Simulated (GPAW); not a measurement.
## TlBr: what the settings do to the optical spectrum

Aim: to see which settings the spectrum of TlBr depends on, and what each costs.

Method: DFT, LDA, plane-wave PAW (GPAW data sets), scalar-relativistic, RPA, optical limit, in GPAW 26.7.0.

## 1. The starting structure

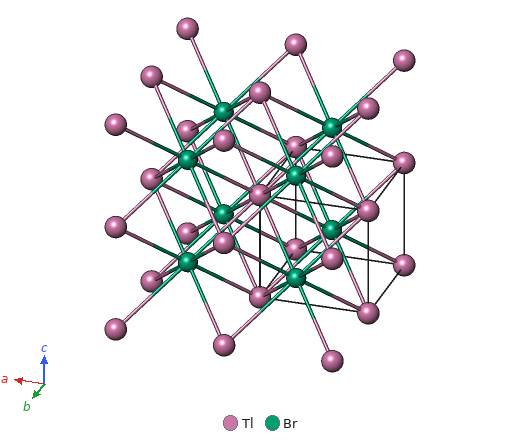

The starting structure, seen from a free direction (thallium pink, bromine teal). 2×2×2 cells are drawn. Some periodic images of atoms are drawn too.

## 2. Ground state

The self-consistent density comes first; it also tells whether there is a gap, which decides the occupations and the need for a Drude term.

This step: DFT, LDA, plane-wave PAW (GPAW data sets), scalar-relativistic, ground state (GPAW 26.7.0).

File gs.py:

```python
from ase import Atoms
from ase.dft.bandgap import bandgap
from gpaw import GPAW, PW, FermiDirac

atoms = Atoms(['Tl', 'Br'],
              cell=[[3.980000000000, 0.000000000000, 0.000000000000],
                    [0.000000000000, 3.980000000000, 0.000000000000],
                    [0.000000000000, 0.000000000000, 3.980000000000]],
              scaled_positions=[[0.000000000000, 0.000000000000, 0.000000000000],
                                [0.500000000000, 0.500000000000, 0.500000000000]],
              pbc=[True, True, True])
atoms.calc = GPAW(mode=PW(450), xc='LDA', kpts={'size': (6, 6, 6), 'gamma': True},
                  occupations=FermiDirac(0.05), maxiter=150, txt='gs.txt')
print('energy (eV)', atoms.get_potential_energy())
print('Fermi level (eV)', atoms.calc.get_fermi_level())
print('valence electrons', atoms.calc.get_number_of_electrons())
print('gap (eV)', bandgap(atoms.calc, output=None)[0])
print('direct gap (eV)', bandgap(atoms.calc, direct=True, output=None)[0])
atoms.calc.write('gs.gpw')
```

Launch:

```console
> OMP_NUM_THREADS=1 python gs.py
```

Numbers of over 12 decimals in the logs are rounded to 6 here.

The program printed:

```text
__  _  _
 | _ |_)|_||  |
 |__||  | ||/\| - 26.7.0

Versions:
  Python: 3.12.14
  ASE:    3.29.0
  Numpy:  2.5.5
  Scipy:  1.18.1
  Libxc:  7.0.0

Input parameters:
  mode=PW(ecut=450.000000),
  kpts=MonkhorstPack(size=(6, 6, 6), gamma=True),
  maxiter=150,
  occupations=Occupations(name='fermi-dirac', width=0.05, fixmagmom=False),
  xc=XC(name='LDA')

Diagonalizing LCAO Hamiltonian
Converting LCAO to pw mode
[...]
|          2 |        -7.227 |     2.000 |
|          3 |        -7.050 |     2.000 |
[...]
|         11 |         9.844 |     0.000 |
|         12 |         9.844 |     0.000 |

Gap: 1.627 eV
Transition (v -> c):
  (s=0, k=10, n=9, [0.50, 0.00, 0.00]) -> (s=0, k=10, n=10, [0.50, 0.00, 0.00])
No difference between direct/indirect transitions

--- standard output ---
energy (eV) -6.724197
Fermi level (eV) 3.623550
valence electrons 20.0
gap (eV) 1.627456
direct gap (eV) 1.627456
[key lines of the parts left out:]
Converged in 8 steps
Free energy:      -6.724197
dipole moment: (-16.544545, -16.544545, -16.544545)  # |e|*Ang
```

The job ended after 3.9 s (1 thread of Arm Neoverse V2, shared host; peak memory 0.14 GiB).

Numbers from this step:

| Property | Result |
| --- | --- |
| energy | -6.724 eV |
| Fermi energy | 3.624 eV |
| gap on the k-mesh | 1.627 eV |
| direct gap on the mesh | 1.627 eV |
| electrons | 20 |

There is a gap, 1.63 eV on this mesh (points off the mesh can give less), so no carriers' term is needed.

## 3. Bands for the response

At the fixed density, many empty bands are solved on the mesh of the response, since the spectrum sums over them.

This step: DFT, LDA, plane-wave PAW (GPAW data sets), scalar-relativistic, bands at fixed density (GPAW 26.7.0).

File nscf.py:

```python
from ase.dft.bandgap import bandgap
from gpaw import GPAW, FermiDirac

calc = GPAW('gs.gpw').fixed_density(kpts={'size': (10, 10, 10), 'gamma': True}, nbands=48, convergence={'bands': 42},
                                    occupations=FermiDirac(0.001), txt='nscf.txt')
print('gap (eV)', bandgap(calc, output=None)[0])
print('direct gap (eV)', bandgap(calc, direct=True, output=None)[0])
print('top band over the Fermi level (eV)', min(calc.get_eigenvalues(kpt=k)[41] for k in range(len(calc.get_ibz_k_points()))) - calc.get_fermi_level())
calc.write('full.gpw', mode='all')
```

Launch:

```console
> OMP_NUM_THREADS=1 python nscf.py
```

The program printed:

```text
Diagonalizing LCAO Hamiltonian
Converting LCAO to pw mode
convergence criteria:
- Maximum integral of absolute [eigenst]ate change: 4e-08 eV^2 / valence electron
maximum number of iterations: 150

SCF iterations
|iter     |      energy | eigst |  dens |
|iter:   1||             | +3.64 |       |
|iter:   2||             | +2.28 |       |
|iter:   3||             | +1.32 |       |
[...]
|iter:  13||             | -6.98 |       |
|iter:  14||             | -7.36 |       |
|iter:  15||             | -7.84c|       |
SCF steps: 15
  __  _  _
 | _ |_)|_||  |
 |__||  | ||/\| - 26.7.0

Versions:
  Python: 3.12.14
  ASE:    3.29.0
  Numpy:  2.5.5
  Scipy:  1.18.1
  Libxc:  7.0.0

Input parameters:
  mode=PW(ecut=450.000000),
  convergence={'bands': 42},
  gpts=array([20, 20, 20]),
  kpts=MonkhorstPack(size=(10, 10, 10), gamma=True),
  maxiter=150,
  nbands=48,
  occupations=Occupations(name='fermi-dirac', width=0.001, fixmagmom=False),
  parallel={},
  xc=XC(name='LDA')

--- standard output ---
gap (eV) 1.627456
direct gap (eV) 1.627456
top band over the Fermi level (eV) 30.891001
```

Elapsed: 57 s, on 1 thread; peak memory 0.21 GiB.

## 4. Dielectric function, RPA

Local fields let the induced charge screen the field inside the cell, which as a rule lowers ε, most along directions where the density is uneven.

This step: DFT, LDA, plane-wave PAW (GPAW data sets), scalar-relativistic, RPA, optical limit (GPAW 26.7.0).

File df.py:

```python
from gpaw.response.df import DielectricFunction

df = DielectricFunction('full.gpw', frequencies={'type': 'nonlinear', 'domega0': 0.03, 'omega2': 8},
                        ecut=80,
                        eta=0.1,
                        nbands=42,
                        txt='df.txt')
for direction in ['x']:
    df.get_dielectric_function(xc='RPA', direction=direction, filename=f'df_{direction}.csv')
```

Launch:

```console
> OMP_NUM_THREADS=1 python df.py
```

The program printed:

```text
Using integrator: PointIntegrator
NonLinearFrequencyDescriptor(from 0.000 to 49.845 eV, 465 points)
Nonperiodic BCs:  [False False False]
Using integrator: PointIntegrator
NonLinearFrequencyDescriptor(from 0.000 to 49.845 eV, 465 points)
Nonperiodic BCs:  [False False False]

Calculating chi0 body with:
    Ground state adapter containing:
    Number of spins: 1
    Number of kpoints: 1000
    Number of irreducible kpoints: 56
    Number of completely occupied states: 10
    Number of partially occupied states: 10

    Linear response parametrization:
    q_c: [0.0, 0.0, 0.0]
[...]
Calculating chi0 optical extensions with:
    Ground state adapter containing:
    Number of spins: 1
    Number of kpoints: 1000
    Number of irreducible kpoints: 56
    Number of completely occupied states: 10
    Number of partially occupied states: 10

    Linear response parametrization:
    Number of frequency points: 465
    Planewave cutoff: 80.0
    Number of bands: 42
    Number of planewaves: 93
    Broadening (eta): 0.1
Integrating chi0 head and wings.

Symmetries of q_c:
    Direct symmetries (Uq -> q): 48
    Indirect symmetries (TUq -> q): 0
In total 48 allowed symmetries.

56 groups of equivalent kpoints. 94.400000% reduction.

Integral kind: spectral function wings
```

The job ended after 8.7 s (1 thread; peak memory 0.4 GiB).

Numbers from this step:

- electronic dielectric constant ε∞, mean over x, y and z (by symmetry where fewer were run): 6.041
- main peak of Im epsilon, first axis: 4.822 eV

The Im ε, E ∥ x has structure finer than the step of the table below, so its rows give means over 2 eV, whole bins alone (the curve runs from 0 to 19.9 eV). Peaks (eV: height): 3.7: 8.50, 4.8: 12.4, 9.8: 2.72.

Values under the direct gap are tails of Lorentzian lines. The Im ε, E ∥ x by photon energy; means over each step:

```
photon energy (eV)  Im ε, E ∥ x
                 2         1.22
                 4         7.24
                 6         5.01
                 8         1.97
                10         1.72
                12         1.04
                14         1.14
                16         1.00
                18        0.434
```

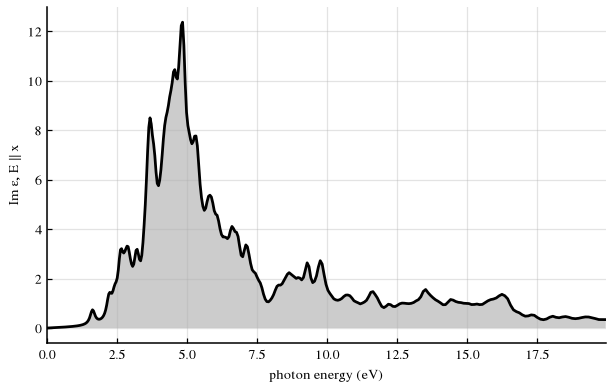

Im ε, E ∥ x, plotted against photon energy.

## 5. Coarser mesh, 6×6×6

A change of the response mesh tests the sum over the zone.

This step: DFT, LDA, plane-wave PAW (GPAW data sets), scalar-relativistic, bands at fixed density (GPAW 26.7.0).

Edit nscf.py of step 3 so:

```diff
@@ -3,3 +3,3 @@
 
-calc = GPAW('gs.gpw').fixed_density(kpts={'size': (10, 10, 10), 'gamma': True}, nbands=48, convergence={'bands': 42},
+calc = GPAW('gs.gpw').fixed_density(kpts={'size': (6, 6, 6), 'gamma': True}, nbands=48, convergence={'bands': 42},
                                     occupations=FermiDirac(0.001), txt='nscf.txt')
```

Launch:

```console
> OMP_NUM_THREADS=1 python nscf.py
```

The program printed:

```text
Diagonalizing LCAO Hamiltonian
Converting LCAO to pw mode
convergence criteria:
- Maximum integral of absolute [eigenst]ate change: 4e-08 eV^2 / valence electron
maximum number of iterations: 150

SCF iterations
|iter     |      energy | eigst |  dens |
|iter:   1||             | +3.64 |       |
|iter:   2||             | +2.28 |       |
|iter:   3||             | +1.31 |       |
[...]
|iter:  13||             | -6.94 |       |
|iter:  14||             | -7.39 |       |
|iter:  15||             | -7.87c|       |
SCF steps: 15
  __  _  _
 | _ |_)|_||  |
 |__||  | ||/\| - 26.7.0

Versions:
  Python: 3.12.14
  ASE:    3.29.0
  Numpy:  2.5.5
  Scipy:  1.18.1
  Libxc:  7.0.0

Input parameters:
  mode=PW(ecut=450.000000),
  convergence={'bands': 42},
  gpts=array([20, 20, 20]),
  kpts=MonkhorstPack(size=(6, 6, 6), gamma=True),
  maxiter=150,
  nbands=48,
  occupations=Occupations(name='fermi-dirac', width=0.001, fixmagmom=False),
  parallel={},
  xc=XC(name='LDA')

--- standard output ---
gap (eV) 1.627456
direct gap (eV) 1.627456
top band over the Fermi level (eV) 30.934932
```

Run time: 21 s. Hardware: 1 thread; peak memory 0.16 GiB.

Against step 3 (now k-mesh 6×6×6), the gap on the k-mesh stays at 1.63 eV.

## 6. Dielectric function on the coarser mesh, 6×6×6

This step: DFT, LDA, plane-wave PAW (GPAW data sets), scalar-relativistic, RPA, optical limit (GPAW 26.7.0).

df.py is that of step 4.

Launch:

```console
> OMP_NUM_THREADS=1 python df.py
```

The program printed:

```text
Using integrator: PointIntegrator
NonLinearFrequencyDescriptor(from 0.000 to 49.845 eV, 465 points)
Nonperiodic BCs:  [False False False]
Using integrator: PointIntegrator
NonLinearFrequencyDescriptor(from 0.000 to 49.845 eV, 465 points)
Nonperiodic BCs:  [False False False]

Calculating chi0 body with:
    Ground state adapter containing:
    Number of spins: 1
    Number of kpoints: 216
    Number of irreducible kpoints: 20
    Number of completely occupied states: 10
    Number of partially occupied states: 10

    Linear response parametrization:
    q_c: [0.0, 0.0, 0.0]
[...]
Calculating chi0 optical extensions with:
    Ground state adapter containing:
    Number of spins: 1
    Number of kpoints: 216
    Number of irreducible kpoints: 20
    Number of completely occupied states: 10
    Number of partially occupied states: 10

    Linear response parametrization:
    Number of frequency points: 465
    Planewave cutoff: 80.0
    Number of bands: 42
    Number of planewaves: 93
    Broadening (eta): 0.1
Integrating chi0 head and wings.

Symmetries of q_c:
    Direct symmetries (Uq -> q): 48
    Indirect symmetries (TUq -> q): 0
In total 48 allowed symmetries.

20 groups of equivalent kpoints. 90.740741% reduction.

Integral kind: spectral function wings
```

Run time: 5.1 s. Hardware: 1 thread; peak memory 0.4 GiB.

This step gave:

```
electronic dielectric constant ε∞, mean over x, y and z (by symmetry where fewer were run) : 6.264
centre of weight of the strongest loss peak in the window                                  : 17.20 eV
```

The sum runs over mesh points 0.26 Å⁻¹ apart with no interpolation, so peaks are partly noise of the mesh and static values carry its error.

The Im ε has structure finer than the step of the table below, so its rows give means over 1 eV, whole bins alone (the curve runs from 0 to 19.9 eV). Peaks (eV: height): base run 3.7: 8.50, 4.8: 12.4, 9.8: 2.72; dielectric function on the coarser mesh, 6×6×6 1.6: 2.84, 2.4: 3.27, 3.3: 9.96, 3.9: 10.6, 4.9: 14.0, 5.6: 7.11, 6.5: 5.52.

The runs together. Table of Im ε by photon energy; means over each step:

```
photon energy (eV)  base run  dielectric function on the coarser mesh, 6×6×6
                 1     0.102                                           0.221
                 2     0.880                                            1.50
                 3      3.01                                            3.58
                 4      7.61                                            6.65
                 5      9.03                                            9.07
                 6      4.52                                            4.62
                 7      3.19                                            3.15
                 8      1.53                                            1.67
                 9      2.14                                            2.18
                10      1.73                                            1.65
                11      1.16                                            1.14
                12      1.06                                            1.05
                13      1.10                                            1.13
                14      1.15                                            1.09
                15     1.000                                            1.02
                16      1.17                                            1.19
                17     0.600                                           0.561
                18     0.414                                           0.455
                19     0.419                                           0.452
```

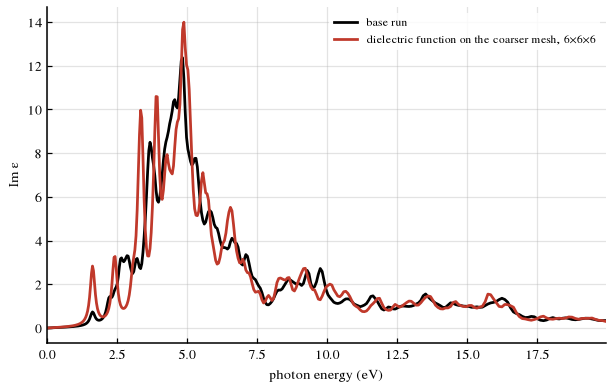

Im ε, plotted against photon energy.

ε∞ goes from 6.04 to 6.26, in 40 % of the base run's time with the bands' step included (this step alone took 5.1 s, against 8.7 s).

## 7. Results

| Property | Result |
| --- | --- |
| electronic dielectric constant ε∞, mean over x, y and z (by symmetry where fewer were run) (RPA) | 6.04 |
| main peak of Im epsilon, first axis | 4.82 eV |

What this shows: ε∞ moves in “dielectric function on the coarser mesh, 6×6×6” (+4 %). On the mesh the gap is 1.63 eV and the least direct gap 1.63 eV. Excitons and phonon-assisted transitions are missing; LDA gaps are as a rule too small, which pulls the onset down and ε∞ up, while the missing spin-orbit coupling works the other way with such heavy atoms. Spin-orbit coupling is left out although heavy atoms are present. The sum runs over mesh points, so small or evenly spaced maxima can still be ripples of the mesh.

[Machine, clock and banner lines and Python warnings are left out of the logs.]

[Logs are printed without paths, hosts, clocks, repeated set-up lines and the standing remarks that a program may print on its own settings, such as how far it seeks lower states.]

[Hosts, paths, dates, database ids (printed as entryN), source tags and the programs' standing remarks are cut or masked in the printed files.]
